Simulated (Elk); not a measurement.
**CaO (Fm-3m): optical spectra by all-electron TDDFT kernels and BSE**

Can a cheap TDDFT kernel stand in for the Bethe-Salpeter equation in CaO (Fm-3m)?

Program: Elk 11.2.3 (patched build). Level of theory: PBE with a scissors shift, linear response and BSE, all-electron APW+lo. Results are calculated unless marked as measured.

### 1. Starting point

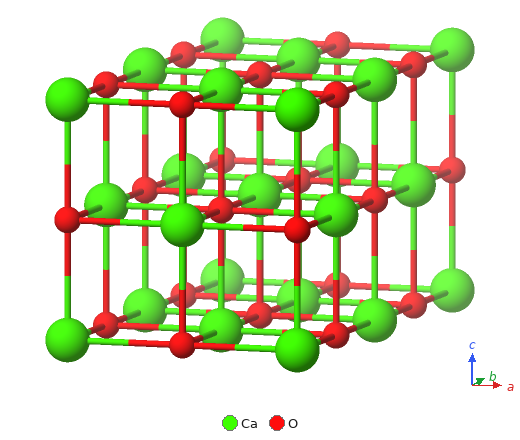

The starting structure, seen slightly off an axis (calcium green, oxygen red). 1×2×1 cells are drawn. This picture shows the conventional cell, with its axes. Some periodic images of atoms are drawn too.

The cell and positions are those that the Materials Project relaxed with its own functionals (PBE, PBE+U or r2SCAN), kept fixed.

### 2. Ground state

File elk.in:

```
tasks
  0

xctype
  20

rgkmax
  8.5

gmaxvr
  18.0

lmaxapw
  10

lmaxo
  8

nxlo
  2

lorbcnd
  .true.

autolinengy
  .true.

tshift
  .false.

ngridk
  8 8 8

swidth
  0.0005

maxscl
  80

sppath
  './'

avec
  -0.0000000000 4.5420619907 4.5420619907
  4.5420619907 -0.0000000000 4.5420619907
  4.5420619907 4.5420619907 -0.0000000000

atoms
  2
  'Ca.in'
  1
  0.0000000000 0.0000000000 0.0000000000
  'O.in'
  1
  0.5000000000 0.5000000000 0.5000000000
```

The run is started by

```
$ OMP_NUM_THREADS=4 elk > log
```

Numbers of over 12 decimals in the logs are rounded to 6 here.

Log:

```text
┌─────────────────────────┐
│ Elk code version 11.2.3 │
└─────────────────────────┘

All units are atomic (Hartree, Bohr, etc.)

┌─────────────────────────────────────────────────┐
│ Ground-state run starting from atomic densities │
└─────────────────────────────────────────────────┘

Lattice vectors :
  -0.000000000       4.542061991       4.542061991
   4.542061991      -0.000000000       4.542061991
   4.542061991       4.542061991      -0.000000000

Reciprocal lattice vectors :
 -0.6916666175      0.6916666175      0.6916666175
  0.6916666175     -0.6916666175      0.6916666175
  0.6916666175      0.6916666175     -0.6916666175

Unit cell volume      :    187.4084494
Brillouin zone volume :    1.323580736

Muffin-tin inner radius fraction :   0.1000000000E-01

Nuclei treated as point charges

Species : 1 (Ca)
 parameters loaded from : Ca.in
 name : calcium
 nuclear charge    :   -20.00000000
 electronic charge :    20.00000000
 atomic mass :    73057.72475
 muffin-tin radius :    2.400000000
 number of radial points in muffin-tin :    993
 inner part over the whole radius :   0.9970789793E-02
 number on inner part of muffin-tin    :    698
 approximate nuclear radius :   0.6614485811E-04
 number of mesh points to nuclear radius :    321
 atomic positions (lattice), magnetic fields (Cartesian) :
  1 :   0.00000000  0.00000000  0.00000000    0.00000000  0.00000000  0.00000000

Species : 2 (O)
 parameters loaded from : O.in
 name : oxygen
 nuclear charge    :   -8.000000000
 electronic charge :    8.000000000
 atomic mass :    29165.12205
 muffin-tin radius :    1.800000000
 number of radial points in muffin-tin :    593
 inner part over the whole radius :   0.9958443124E-02
 number on inner part of muffin-tin    :    408
 approximate nuclear radius :   0.5115538663E-04
 number of mesh points to nuclear radius :    173
 atomic positions (lattice), magnetic fields (Cartesian) :
  1 :   0.50000000  0.50000000  0.50000000    0.00000000  0.00000000  0.00000000

Total number of atoms per unit cell :    2
Total muffin-tin volume :    82.33486027
 ratio of muffin-tin to unit cell volume :   0.4393337682

Spin treatment :
 spin-unpolarised

Number of Bravais lattice symmetries :   48
Number of crystal symmetries         :   48
Crystal has inversion symmetry
Real symmetric eigensolver will be used

k-point grid :      8     8     8
k-point offset :    0.000000000       0.000000000       0.000000000
k-point set is reduced with full crystal symmetry group
Total number of k-points :       29

Muffin-tin radius times maximum |G+k| :    8.500000000
 using average radius
Maximum |G+k| for APW functions       :    4.047619048
Maximum (1/2)|G+k|²                   :    8.191609977
Maximum |G| for potential and density :    18.00000000
Constant for pseudocharge density :   11
 order of it for each species :   18  18
[...]
│ Loop number : 1 │
└─────────────────┘

Energies :
 Fermi                       :    -0.50486148400873E-01
 sum of occupied eigenvalues :     -435.62515913831
 electron kinetic            :      762.39435792859
 core electron kinetic       :      699.40019227539
 Coulomb                     :     -1473.3185896222
 Coulomb potential           :     -1134.8395480079
 nuclear-nuclear             :     -136.28669812687
 electron-nuclear            :     -1543.1503777638
 Hartree                     :      206.11848626851
 Madelung                    :     -905.89881561823
 xc potential                :     -63.179969059025
 exchange                    :     -44.022717135507
 correlation                 :     -1.093830
 electron entropic           :    -0.98866027538109E-12
 total energy                :     -756.04077919716

Difference between fixed linearisation and Fermi energies (dlefe) :  -0.3699834302E-01

Density of states at Fermi energy :   0.2000006725E-06
 (states/Hartree/unit cell)

Estimated indirect band gap :   0.2379004252
 from k-point 1 to k-point 21
Estimated direct band gap   :   0.2460670668
 at k-point 21

Charges :
 core                        :    12.00000000
 valence                     :    16.00000000
 interstitial                :    1.722964855
 muffin-tins (core leakage)
  species : 1 (Ca)
   atom 1                    :    18.08629890     ( -0.1985728773E-06)
  species : 2 (O)
   atom 1                    :    8.190736249     ( -0.2728994168E-06)
 total in muffin-tins        :    26.27703515
 total calculated charge     :    27.99989680
 total charge                :    28.00000000
 error                       :   0.1031985919E-03

[... loops left out ...]

┌──────────────────┐
│ Loop number : 16 │
└──────────────────┘

Energies :
 Fermi                       :     0.171833
 sum of occupied eigenvalues :     -431.50704370034
 electron kinetic            :      760.92302860998
 core electron kinetic       :      699.24518272879
 Coulomb                     :     -1471.9009384746
 Coulomb potential           :     -1134.4729327693
 nuclear-nuclear             :     -136.28669812687
 electron-nuclear            :     -1540.5746680200
 Hartree                     :      204.96042767228
 Madelung                    :     -904.66447208991
 xc potential                :     -57.957139540988
 exchange                    :     -43.724795908501
 correlation                 :     -1.098625
 electron entropic           :    -0.97928131190411E-12
 total energy                :     -755.80133060073

Difference between fixed linearisation and Fermi energies (dlefe) :  -0.5114000737E-01

Density of states at Fermi energy :   0.2000013263E-06
 (states/Hartree/unit cell)

Estimated indirect band gap :   0.1344300374
 from k-point 1 to k-point 21
Estimated direct band gap   :   0.1482396131
 at k-point 21

Charges :
 core                        :    12.00000000
 valence                     :    16.00000000
 interstitial                :    2.020404630
 muffin-tins (core leakage)
  species : 1 (Ca)
   atom 1                    :    18.28844889     ( -0.1985549201E-06)
  species : 2 (O)
   atom 1                    :    7.691146477     ( -0.2724984349E-06)
 total in muffin-tins        :    25.97959537
 total calculated charge     :    27.99991262
 total charge                :    28.00000000
 error                       :   0.8738154823E-04

┌──────────────────────────────┐
│ Self-consistent loop stopped │
└──────────────────────────────┘

Wrote STATE.OUT
```

The job ended after 8.8 s (4 threads of Arm Neoverse V2, shared host; peak memory 0.13 GiB).

Gap 3.66 eV, least direct gap 4.03 eV on this mesh.

### 3. TB09 potential

The TB09 potential is fitted to give wider gaps than a GGA at the cost of a density functional; the difference of the two least direct gaps sets the scissors shift.

Edit elk.in of step 2 so:

```diff
@@ -4,3 +4,3 @@
 xctype
-  20
+  100 208 12
 
@@ -18,9 +18,3 @@
 
-nxlo
-  2
-
 lorbcnd
-  .true.
-
-autolinengy
   .true.
@@ -37,3 +31,12 @@
 maxscl
-  80
+  35
+
+mixtype
+  3
+
+epspot
+  1.e-5
+
+epsengy
+  1.0
```

The run is started by

```
$ OMP_NUM_THREADS=4 elk > log
```

Log:

```text
┌─────────────────────────┐
│ Elk code version 11.2.3 │
└─────────────────────────┘

All units are atomic (Hartree, Bohr, etc.)

┌─────────────────────────────────────────────────┐
│ Ground-state run starting from atomic densities │
└─────────────────────────────────────────────────┘

Lattice vectors :
  -0.000000000       4.542061991       4.542061991
   4.542061991      -0.000000000       4.542061991
   4.542061991       4.542061991      -0.000000000

Reciprocal lattice vectors :
 -0.6916666175      0.6916666175      0.6916666175
[...]
valence                     :    16.00000000
 interstitial                :    1.843429379
 muffin-tins (core leakage)
  species : 1 (Ca)
   atom 1                    :    18.25855740     ( -0.2005645481E-06)
  species : 2 (O)
   atom 1                    :    7.898013223     ( -0.2742247069E-06)
 total in muffin-tins        :    26.15657062
 total calculated charge     :    27.99989474
 total charge                :    28.00000000
 error                       :   0.1052586185E-03

Tran-Blaha '09 constant c :    1.411243613

┌──────────────────────────────┐
│ Self-consistent loop stopped │
└──────────────────────────────┘

Wrote STATE.OUT
[key lines of the parts left out:]
total energy                :     -710.66127175295
```

Wall time 31 s (4 threads); peak memory 0.14 GiB.

Gap 5.55 eV, least direct gap 5.87 eV on this mesh. The potential's own target was not met, but the gap had settled. The shift taken is 1.833 eV.

### 4. Shifted mesh for spectra

Spectra converge faster on a mesh shifted off the symmetry points, so the states are solved again there.

Edit elk.in of step 3 so:

```diff
@@ -4,3 +4,3 @@
 xctype
-  100 208 12
+  20
 
@@ -18,3 +18,9 @@
 
+nxlo
+  2
+
 lorbcnd
+  .true.
+
+autolinengy
   .true.
@@ -25,3 +31,3 @@
 ngridk
-  8 8 8
+  4 4 4
 
@@ -31,12 +37,9 @@
 maxscl
-  35
+  80
 
-mixtype
-  3
+vkloff
+  0.05 0.15 0.25
 
-epspot
-  1.e-5
-
-epsengy
-  1.0
+nempty
+  10
```

The run is started by

```
$ OMP_NUM_THREADS=4 elk > log
```

Log:

```text
┌─────────────────────────┐
│ Elk code version 11.2.3 │
└─────────────────────────┘

All units are atomic (Hartree, Bohr, etc.)

┌─────────────────────────────────────────────────┐
│ Ground-state run starting from atomic densities │
└─────────────────────────────────────────────────┘

Lattice vectors :
  -0.000000000       4.542061991       4.542061991
   4.542061991      -0.000000000       4.542061991
   4.542061991       4.542061991      -0.000000000

Reciprocal lattice vectors :
 -0.6916666175      0.6916666175      0.6916666175
[...]
Charges :
 core                        :    12.00000000
 valence                     :    16.00000000
 interstitial                :    2.020066642
 muffin-tins (core leakage)
  species : 1 (Ca)
   atom 1                    :    18.28828630     ( -0.1985550977E-06)
  species : 2 (O)
   atom 1                    :    7.691647060     ( -0.2724979686E-06)
 total in muffin-tins        :    25.97993336
 total calculated charge     :    27.99991741
 total charge                :    28.00000000
 error                       :   0.8258933863E-04

┌──────────────────────────────┐
│ Self-consistent loop stopped │
└──────────────────────────────┘

Wrote STATE.OUT
[key lines of the parts left out:]
total energy                :     -755.80125544442
```

Wall time 15 s (4 threads); peak memory 0.14 GiB; 51 s of CPU time.

Gap 3.73 eV, least direct gap 4.10 eV on this mesh.

### 5. Independent particles

The simplest spectrum: a sum over transitions, no local fields.

Edit elk.in of step 4 so:

```diff
@@ -1,3 +1,4 @@
 tasks
-  0
+  120
+  121
 
@@ -33,8 +34,2 @@
 
-swidth
-  0.0005
-
-maxscl
-  80
-
 vkloff
@@ -44,2 +39,20 @@
   10
+
+swidth
+  0.00551
+
+scissor
+  0.06738
+
+gmaxrf
+  2.5
+
+wplot
+  297 100 0
+  0.0 0.5464
+
+optcomp
+  1 1
+  2 2
+  3 3
```

The run is started by

```
$ OMP_NUM_THREADS=4 elk > log
```

Log:

```text
┌─────────────────────────────────┐
│ Elk code version 11.2.3 started │
└─────────────────────────────────┘

Info(readinput): the functional depends on the density's gradient
 muffin-tin radial points multiplied by    2.00000
 (not where nrmtscf is given)

┌────────────────────┐
│ Current task : 120 │
└────────────────────┘

Info(genpmat): 1 of 64 k-points
Info(genpmat): 2 of 64 k-points
[... further progress lines ...]

Info(writepmat):
 momentum matrix elements written to file PMAT.OUT

┌────────────────────┐
│ Current task : 121 │
└────────────────────┘
Info(dielectric): 1 of 64 k-points
Info(dielectric): 2 of 64 k-points
[... further progress lines ...]

Info(dielectric):
 dielectric tensor written to EPSILON_ij.OUT
 optical conductivity written to SIGMA_ij.OUT
 for components
  i = 1, j = 1
  i = 2, j = 2
  i = 3, j = 3

┌──────────────────┐
│ Elk code stopped │
└──────────────────┘
```

Wall time 1.1 s (4 threads); peak memory 0.1 GiB.

ε(0) = 3.43, tallest peak 6.99 at 11.26 eV.

### 6. RPA with local fields

Local fields come in through the Hartree kernel.

Edit elk.in of step 5 so:

```diff
@@ -1,4 +1,3 @@
 tasks
-  120
-  121
+  320
 
@@ -47,3 +46,3 @@
 gmaxrf
-  2.5
+  1.5
 
@@ -57,2 +56,5 @@
   3 3
+
+fxctype
+  1
```

The run is started by

```
$ OMP_NUM_THREADS=4 elk > log
```

Log:

```text
┌─────────────────────────────────┐
│ Elk code version 11.2.3 started │
└─────────────────────────────────┘

Info(readinput): the functional depends on the density's gradient
 muffin-tin radial points multiplied by    2.00000
 (not where nrmtscf is given)

┌────────────────────┐
│ Current task : 320 │
└────────────────────┘
Info(tddftlr): 1 of 64 k-points
Info(tddftlr): 2 of 64 k-points
[... further progress lines ...]

Info(tddftlr):
 Dielectric tensor written to EPSILON_TDDFT_ij.OUT
 Inverse written to EPSINV_TDDFT_ij.OUT
 Macroscopic part written to EPSM_TDDFT_ij.OUT
 for components
  i = 1, j = 1
  i = 2, j = 2
  i = 3, j = 3

 Faraday angle parameters Δδ and Δβ written to FARADAY.OUT
 MOKE Kerr angle written to KERR_TDDFT.OUT
 Magnetic linear dichroism (MLD) spectrum written to MLD.OUT

 Note that the q-vector is zero and therefore the head of the
 tensor is a 3 × 3 matrix and the wings are 3 × ngrf matrices

┌──────────────────┐
│ Elk code stopped │
└──────────────────┘
```

Run time: 2.7 s. Hardware: 4 threads; peak memory 0.1 GiB.

ε(0) = 3.25, tallest peak 6.99 at 11.26 eV.

### 7. Bootstrap kernel

The bootstrap kernel is long-ranged and tied to the screening, and can bind an exciton.

Edit elk.in of step 6 so:

```diff
@@ -58,3 +58,3 @@
 fxctype
-  1
+  210
```

The run is started by

```
$ OMP_NUM_THREADS=4 elk > log
```

Log:

```text
┌─────────────────────────────────┐
│ Elk code version 11.2.3 started │
└─────────────────────────────────┘

Info(readinput): the functional depends on the density's gradient
 muffin-tin radial points multiplied by    2.00000
 (not where nrmtscf is given)

┌────────────────────┐
│ Current task : 320 │
└────────────────────┘
Info(tddftlr): 1 of 64 k-points
Info(tddftlr): 2 of 64 k-points
[... further progress lines ...]
Info(tddftlr): done 10 bootstrap iterations
 head of matrix v⁻¹⸍² f_xc v⁻¹⸍² :   0.2321216671
  multiplied by -4π gives α :   -2.916926897

Info(tddftlr):
 Dielectric tensor written to EPSILON_TDDFT_ij.OUT
 Inverse written to EPSINV_TDDFT_ij.OUT
 Macroscopic part written to EPSM_TDDFT_ij.OUT
 for components
  i = 1, j = 1
  i = 2, j = 2
  i = 3, j = 3

 Faraday angle parameters Δδ and Δβ written to FARADAY.OUT
 MOKE Kerr angle written to KERR_TDDFT.OUT
 Magnetic linear dichroism (MLD) spectrum written to MLD.OUT

 Note that the q-vector is zero and therefore the head of the
 tensor is a 3 × 3 matrix and the wings are 3 × ngrf matrices

┌──────────────────┐
│ Elk code stopped │
└──────────────────┘
```

The job ended after 2.7 s (4 threads; peak memory 0.1 GiB; 9.7 s of CPU time).

ε(0) = 3.89, tallest peak 7.41 at 8.31 eV.

### 8. Adiabatic LDA kernel

A local kernel lacks the 1/q² term that binds excitons in a solid.

Edit elk.in of step 7 so:

```diff
@@ -58,3 +58,3 @@
 fxctype
-  210
+  3
```

The run is started by

```
$ OMP_NUM_THREADS=4 elk > log
```

Log:

```text
┌─────────────────────────────────┐
│ Elk code version 11.2.3 started │
└─────────────────────────────────┘

Info(readinput): the functional depends on the density's gradient
 muffin-tin radial points multiplied by    2.00000
 (not where nrmtscf is given)

┌────────────────────┐
│ Current task : 320 │
└────────────────────┘
Info(tddftlr): 1 of 64 k-points
Info(tddftlr): 2 of 64 k-points
[... further progress lines ...]

Info(tddftlr):
 Dielectric tensor written to EPSILON_TDDFT_ij.OUT
 Inverse written to EPSINV_TDDFT_ij.OUT
 Macroscopic part written to EPSM_TDDFT_ij.OUT
 for components
  i = 1, j = 1
  i = 2, j = 2
  i = 3, j = 3

 Faraday angle parameters Δδ and Δβ written to FARADAY.OUT
 MOKE Kerr angle written to KERR_TDDFT.OUT
 Magnetic linear dichroism (MLD) spectrum written to MLD.OUT

 Note that the q-vector is zero and therefore the head of the
 tensor is a 3 × 3 matrix and the wings are 3 × ngrf matrices

┌──────────────────┐
│ Elk code stopped │
└──────────────────┘
```

The job ended after 3.4 s (4 threads; peak memory 0.1 GiB).

ε(0) = 3.35, tallest peak 7.06 at 11.26 eV.

### 9. Inverse dielectric matrix

The static inverse dielectric matrix screens the electron-hole attraction in the next steps.

Edit elk.in of step 8 so:

```diff
@@ -1,3 +1,3 @@
 tasks
-  320
+  180
 
@@ -46,3 +46,3 @@
 gmaxrf
-  1.5
+  2.5
 
@@ -56,5 +56,2 @@
   3 3
-
-fxctype
-  3
```

The run is started by

```
$ OMP_NUM_THREADS=4 elk > log
```

Log:

```text
┌─────────────────────────────────┐
│ Elk code version 11.2.3 started │
└─────────────────────────────────┘

Info(readinput): the functional depends on the density's gradient
 muffin-tin radial points multiplied by    2.00000
 (not where nrmtscf is given)

┌────────────────────┐
│ Current task : 180 │
└────────────────────┘

Info(epsinv): 1 of 8 q-points
Info(epsinv): 2 of 8 q-points
[... further progress lines ...]

Info(writeepsinv):
 inverse RPA dielectric function, ϵ⁻¹(G,G',q,w), written to EPSINV.OUT

┌──────────────────┐
│ Elk code stopped │
└──────────────────┘
```

Run time: 24 s. Hardware: 4 threads; peak memory 0.1 GiB.

### 10. BSE

Light makes an electron and a hole together. The Bethe-Salpeter equation adds their screened attraction and their exchange, in a window of bands around the gap.

Edit elk.in of step 9 so:

```diff
@@ -1,3 +1,5 @@
 tasks
-  180
+  185
+  186
+  187
 
@@ -57,2 +59,8 @@
 
+nvbse
+  3
+
+ncbse
+  3
+
 sppath
```

The run is started by

```
$ OMP_NUM_THREADS=4 elk > log
```

Log:

```text
┌─────────────────────────────────┐
│ Elk code version 11.2.3 started │
└─────────────────────────────────┘

Info(readinput): the functional depends on the density's gradient
 muffin-tin radial points multiplied by    2.00000
 (not where nrmtscf is given)

┌────────────────────┐
│ Current task : 185 │
└────────────────────┘

Info(writehmlbse): setting up BSE Hamiltonian matrix
Info(hmlxbse): 1 of 64 k-points
Info(hmlxbse): 2 of 64 k-points
[... further progress lines ...]

Info(writehmlbse): BSE Hamiltonian matrix written to HMLBSE.OUT

┌────────────────────┐
│ Current task : 186 │
└────────────────────┘
Info(writeevbse): diagonalising the BSE Hamiltonian matrix

Info(writeevbse):
 BSE eigenvectors and eigenvalues written to EVBSE.OUT
 BSE eigenvalues written to EIGVAL_BSE.OUT

┌────────────────────┐
│ Current task : 187 │
└────────────────────┘

Info(dielectric_bse):
 dielectric tensor written to EPSILON_BSE_ij.OUT
 for components
  i = 1, j = 1
  i = 2, j = 2
  i = 3, j = 3

┌──────────────────┐
│ Elk code stopped │
└──────────────────┘
```

Elapsed: 24 s, on 4 threads; peak memory 0.11 GiB; 1.8 min of CPU time.

ε(0) = 2.68, tallest peak 5.84 at 5.86 eV; lowest state 4.943 eV.

The ε₂, BSE has structure finer than the step of the table below, so its rows give means over 1 eV, whole bins alone (the curve runs from 0 to 14.8 eV). Peaks (eV: height): 5.1: 5.60, 5.9: 5.84, 7.4: 5.55, 9.1: 2.87.

Broadening 0.15 eV; scissors 1.83 eV from TB09; shifted mesh; transition window only; mean of xx, yy and zz. Limits: finite bands, cutoff and mesh; coarse k mesh; exciton not shown settled in the k mesh. Table of ε₂, BSE by photon energy; means over each step:

```tsv
photon energy (eV)	ε₂, BSE
1	0.0132
2	0.0320
3	0.0721
4	0.253
5	2.77
6	3.76
7	3.39
8	2.82
9	2.25
10	1.92
11	0.475
12	0.128
13	0.0407
14	0.0233
```

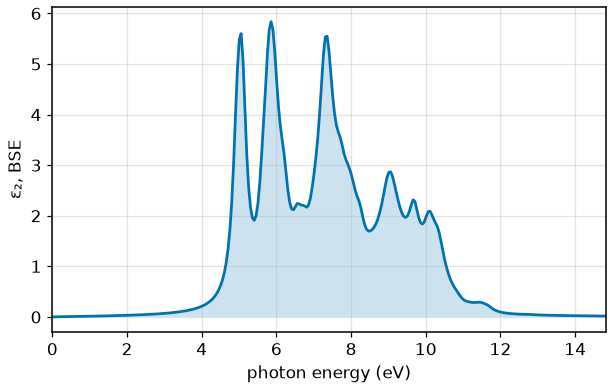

ε₂, BSE, plotted against photon energy.

[end of part 1 of 2]

[Paths, hosts, dates, memory and timing lines, banners, echoed tables and standing remarks are left out of the program output.]

[Logs are printed without paths, hosts, clocks, repeated set-up lines and the standing remarks that a program may print on its own settings, such as how far it seeks lower states.]

[Runs of the session that timed out or met a known fault of the program may be left out.]

[Hosts, paths, dates, database ids (printed as entryN), source tags and the programs' standing remarks are cut or masked in the printed files.]
